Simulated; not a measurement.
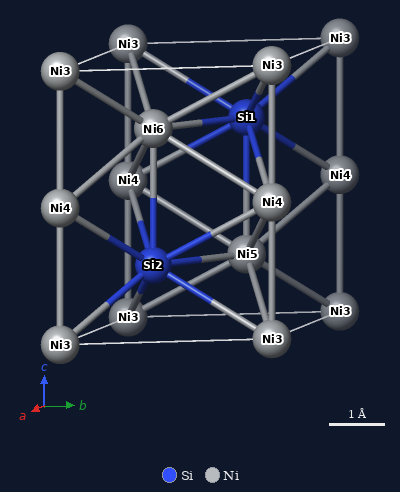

**Figure 1.** The structure as given in the input (ball-and-stick view of the cell of the calculation, seen slightly off an axis; atoms are numbered from 1 in the order of the input).

## Single-point calculation of Ni₂Si

The run: single-point calculation of Ni₂Si (P6₃/mmc, 6 atoms in the cell). Method and program: DFT, PBE, plane waves, PAW, no spin polarisation.

The structure derives from an entry of the Crystallography Open Database. Figures and captions count atoms from 1; the log counts them from 0 in places.

### Input
```yaml
crystal:
  lattice:
    - [3.9901648206, 0.0, 0.0]
    - [-1.9950824103, 3.4555840999, 0.0]
    - [0.0, 0.0, 5.0912812871]
  atoms:
    - { symbol: Si, position: [0.3333333333, 0.6666666667, 0.75] }
    - { symbol: Si, position: [0.6666666667, 0.3333333333, 0.25] }
    - { symbol: Ni, position: [0.0, 0.0, 0.0] }
    - { symbol: Ni, position: [0.0, 0.0, 0.5] }
    - { symbol: Ni, position: [0.3333333333, 0.6666666667, 0.25] }
    - { symbol: Ni, position: [0.6666666667, 0.3333333333, 0.75] }
basis:
  ecutwfc: 420
kpoints:
  mp_grid: { grid: [12, 12, 8] }
hamiltonian:
  xc: pbe
scf:
  occupations: { method: gaussian, width: 0.1 }
  convergence: { dr2_threshold: 1.0e-08 }
  lower_state_search: light
output:
  forces: true
  eigenvalues: true
  stress: true
```

Launched with:
```bash
dft run input.yaml --threads 1 --pin off --max-ram 2560MiB --backend cpu --events-out ev --progress --plain --runs-dir out
```

### The program's output
```
Warning: output.stress: scf.convergence.dr2_threshold = 1e-8 eV is looser than the 6e-10 eV advised for a printed stress (1e-10 eV for each atom of the cell: 6). What an SCF threshold leaves in a stress goes as its square root, and in the free energy as the threshold itself, and one threshold admits the most on a small cell: of the crystals measured, under no hybrid functional and no lock of the moments, on runs that ended without the residual-converged pass, on stresses that held no estimate of that error, the worst erred by over 100 MPa in a component at 1e-7 eV an atom and by under 5 at 1e-10. Set scf.convergence.dr2_threshold to 6e-10 eV or tighter. The threshold is an SCF's pass mark: one that does not reach it within its budget of iterations ends unconverged, or closes short of it on a stop that the run arms, and scf.convergence.dr2_threshold's page says what that costs each kind of run
Engine: dft, x86_64-unknown-linux-gnu
Pseudopotentials: kind: paw
Pseudopotential: Si, paw, valence charge 4, recommended cutoff 420 eV (normal), Si.paw
Pseudopotential: Ni, paw, valence charge 18, recommended cutoff 420 eV (normal), Ni.paw
Functional definition: PBE
  parameter kappa = 0.804
  parameter beta = 0.06672455060314922
  exchange = pbe_x(kappa = kappa, mu = beta*pi^2/3)
  correlation = pbe_c(beta = beta)
Crystal: 6 atoms, lattice volume = 70.200 Å³
Basis set: ecut = 420 eV, 1397 PW (Γ), exchange–correlation on 54×54×72 points (8 copies of the dense FFT grid, shifted against one another)
Bands: 48, of which v1, the nominal top of the filled ones, is band 40 counted from 1 (39 counted from 0)
Symmetry: 24 space group operations
Space group: P63/mmc (ITA 194), of the structure as read, at distance tolerance 4.1e-5 Å
k-points: 95 of 1152
Non-local potential: Si, projectors of the file, l = 0: 2, l = 1: 2, l = 2: 2
Non-local potential: Ni, projectors of the file, l = 0: 3, l = 1: 2, l = 2: 3, l = 3: 1
PAW form: soft (Blöchl's): semilocal exchange-correlation on the pseudo side does not see the compensation charge
PAW one-centre angular grid: Si, 110 points (default); XC on 64 Gauss nodes
PAW one-centre angular grid: Ni, 590 points (default); XC on 64 Gauss nodes
Initial density: superposition of atomic densities (neutral atoms: chi_scale 0, normalization atom), corrected by the library's trained network
Initial wavefunctions: pseudopotential atomic-orbital guess
Functional: x = pbe(κ = 0.804, μ = 0.2195149727645171), c = pbe(β = 0.06672455060314922)
SCF iter   1: F=—  HF=-24633.361522 eV  |F-HF|=—  |Δ(HF+E_count)|=         —  Δρ=9.81e-3  dr2=4.98e-2  ethr=1.77e-3  ⟨swp⟩=5.8  Hψ=16530  notcnv=0  defer=7
preconditioner: auto → Kerker (q_TF=auto, 2.788 Å⁻¹)  [metal: Δε(μ)=0.012 eV  Ē_g=6.724 eV  σ=0.100 eV  W_gap=0.07  n_scr=22 (ndim 8)  ℏωp=30.7 eV  f_vac=0.000  D(μ)=3.89/eV (n_scr^D=40)]
SCF iter   2: F=—  HF=-24633.359206 eV  |F-HF|=—  |Δ(HF+E_count)|=   2.32e-3  Δρ=3.50e-3  dr2=6.87e-3  ethr=6.23e-5  ⟨swp⟩=1.9  Hψ=5682  notcnv=0  defer=26
SCF iter   3: F=—  HF=-24633.358928 eV  |F-HF|=—  |Δ(HF+E_count)|=   2.78e-4  Δρ=8.75e-4  dr2=5.62e-4  ethr=8.58e-6  ⟨swp⟩=1.4  Hψ=4437  notcnv=0  defer=26
SCF iter   4: F=—  HF=-24633.358905 eV  |F-HF|=—  |Δ(HF+E_count)|=   2.27e-5  Δρ=2.53e-4  dr2=3.68e-5  ethr=7.03e-7  ⟨swp⟩=2.5  Hψ=7093  notcnv=0  defer=26
SCF iter   5: F=—  HF=-24633.358929 eV  |F-HF|=—  |Δ(HF+E_count)|=   2.41e-5  Δρ=1.81e-4  dr2=1.79e-5  ethr=4.60e-8  ⟨swp⟩=2.0  Hψ=7113  notcnv=0  defer=26
SCF iter   6: F=—  HF=-24633.358930 eV  |F-HF|=—  |Δ(HF+E_count)|=   3.90e-7  Δρ=3.15e-5  dr2=4.62e-7  ethr=2.24e-8  ⟨swp⟩=2.2  Hψ=5668  notcnv=0  defer=26
SCF iter   7: F=—  HF=-24633.358934 eV  |F-HF|=—  |Δ(HF+E_count)|=   4.39e-6  Δρ=5.93e-6  dr2=9.36e-9  ethr=1.25e-11  ⟨swp⟩=8.0  Hψ=23657  notcnv=0
SCF iter   8: F=-24633.358934 eV  HF=-24633.358934 eV  |F-HF|=7.53e-10  |Δ(HF+E_count)|=  2.47e-10  Δρ=1.86e-6  dr2=1.47e-9  ethr=1.17e-11  ⟨swp⟩=3.3  Hψ=16788  notcnv=0
SCF 1 converged in 8 iterations: F = -24633.358934 eV  dr2 = 1.47e-9
  greatest PAW one-centre occupation: 1.001 electrons in one spin orbital (limit 2), on the Ni atom at site 3 (counted from 0), in its partial waves of l = 1
SCF converged after 8 iterations
Free energy (F): -24633.358934 eV
Harris-Foulkes:  -24633.358934 eV  (|F-HF|=7.53e-10)
Internal energy: -24633.339216 eV  (E = F + TS)
E sigma→0 (E₀):  -24633.349075 eV
Entropy (-TS):   -0.019719 eV (-3.286 meV/atom)
Fermi energy:    15.778063 eV
--- Per-component energies (eV) ---
  E_band       = -1238.841516
  E_kinetic    = 1219.294848
  E_local      = -16360.186057  (includes V_loc(G=0)·N_el)
  E_nonlocal   = 2600.621380
  E_hartree    = 6981.113038
  E_xc         = -451.478150
  E_vxc        = -533.677369  (∫ρ·V_xc dr)
  E_paw        = -7555.376201  (= ΣΔE_a)
  E_vpaw       = -2127.125422  (= ΣTr[D̂ρ^β])
  E_aug_tail   = 0.002156  (compensation charges beyond the density's cutoff)
  E_ewald      = -11067.330229
  E_smearing   = -0.019719  (= −TS)
  E_closure    = -0.000000  (closes the sum)
  Σ components = -24633.358934   (vs F -24633.358934, Δ=0.00e0)
--- Forces (eV/Å), atoms counted from 1 ---
  atom   1  Si     0.00000000    -0.00000000     0.00000000
  atom   2  Si     0.00000000     0.00000000    -0.00000000
  atom   3  Ni     0.00000000     0.00000000     0.00000000
  atom   4  Ni     0.00000000     0.00000000     0.00000000
  atom   5  Ni    -0.00000000    -0.00000000     0.00000000
  atom   6  Ni    -0.00000000     0.00000000    -0.00000000
  max |Σ_I F_I| component: 8.33e-17 eV/Å
--- Stress (GPa, compression-positive) ---
      -11.180398      -0.000000       0.000000
        0.000000     -11.180398       0.000000
        0.000000       0.000000      -9.352497
  P = ⅓ Tr σ = -10.5711 GPa (-105.711 kbar)
--- Band table (eV; the first three rows and the last of 95) ---
  k-point 0: bands = ["-87.5842", "-87.5838", "-87.3372", "-87.3291", "-48.0461", "-48.0461", "-48.0444", "-48.0444", "-47.9033", "-47.9010", "-47.8170", "-47.7275", "-47.7275", "-47.7244", "-47.7220", "-47.7220", "3.7270", "7.8262", "9.7461", "11.1336", "11.1336", "12.1785", "12.1785", "12.3211", "12.4468", "12.4468", "12.9027", "12.9027", "13.9800", "13.9800", "14.1079", "14.5454", "14.5454", "14.5641", "14.5641", "14.6351", "15.2197", "15.2197", "15.8820", "18.0961", "18.3926", "18.3926", "18.4112", "18.4112", "18.8018", "19.7703", "19.7703", "20.6370"]
  k-point 1: bands = ["-87.5842", "-87.5838", "-87.3369", "-87.3294", "-48.0461", "-48.0461", "-48.0444", "-48.0444", "-47.9033", "-47.9011", "-47.8134", "-47.7279", "-47.7273", "-47.7273", "-47.7222", "-47.7222", "3.8153", "7.4085", "10.1153", "11.1522", "11.1522", "12.0402", "12.0402", "12.3366", "12.5633", "12.5633", "12.9009", "12.9009", "14.0327", "14.0327", "14.0762", "14.5459", "14.5459", "14.5592", "14.5592", "14.6778", "15.1773", "15.1773", "16.0018", "18.1109", "18.4174", "18.4174", "18.5088", "18.5088", "18.5760", "19.6626", "19.6626", "20.8734"]
  k-point 2: bands = ["-87.5841", "-87.5838", "-87.3360", "-87.3303", "-48.0459", "-48.0459", "-48.0446", "-48.0446", "-47.9031", "-47.9015", "-47.8033", "-47.7379", "-47.7267", "-47.7267", "-47.7228", "-47.7228", "4.0782", "6.6188", "10.7695", "11.2088", "11.2088", "11.8234", "11.8234", "12.3403", "12.7155", "12.7155", "12.8979", "12.8979", "14.0185", "14.1774", "14.1774", "14.5476", "14.5476", "14.5481", "14.5481", "14.6527", "15.0556", "15.0556", "16.4678", "18.1687", "18.2083", "18.4940", "18.4940", "18.7965", "18.7965", "19.4075", "19.4075", "21.2523"]
  k-point 94: bands = ["-87.5839", "-87.5839", "-87.3333", "-87.3333", "-48.0466", "-48.0466", "-48.0457", "-48.0457", "-47.9040", "-47.9040", "-47.7697", "-47.7697", "-47.7265", "-47.7265", "-47.7213", "-47.7213", "7.2874", "7.2874", "9.5353", "9.5353", "10.2966", "10.2966", "12.2689", "12.2689", "12.9683", "12.9683", "13.2334", "13.2334", "13.5402", "13.5402", "13.7302", "13.7302", "14.2970", "14.2970", "14.5689", "14.5689", "14.6344", "14.6344", "14.7452", "14.7452", "15.5732", "15.5732", "20.7352", "20.7352", "21.5717", "21.5717", "23.0636", "23.0636"]
```

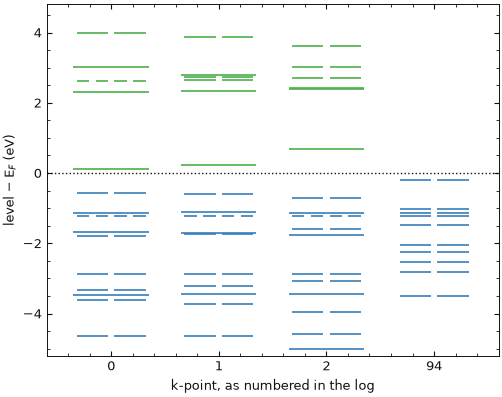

**Figure 2.** Kohn–Sham levels near the Fermi level (dotted) at the few k-points that the log prints; levels within 0.02 eV of each other stand side by side. The system is metallic on the full mesh.

### Key numbers

- outcome: converged
- space group (tolerance 0.01 Å): P6₃/mmc (194)
- electrons treated: 80
- free energy: −24633.3589 eV
- Fermi energy: 15.778 eV
- gap on the k-point mesh: none (metallic)
- pressure: −10.57 GPa
- largest force (length of the vector): under 0.001 eV/Å
- hardware: 1 thread of AMD EPYC (Zen 3), 64 GiB of memory available, shared host
- wall time: 22 s
- peak memory: 0.55 GiB

### Notes

Settings chosen away from the usual ones: scf.convergence.dr2_threshold set to 1e-08; scf.lower_state_search set to light. Warnings of the run: the SCF threshold is looser than advised for the printed stress. The run has no spin polarisation, so a magnetic state may lie lower. The cell is under a tension of 10.6 GPa at this level, so it is not at its equilibrium volume.
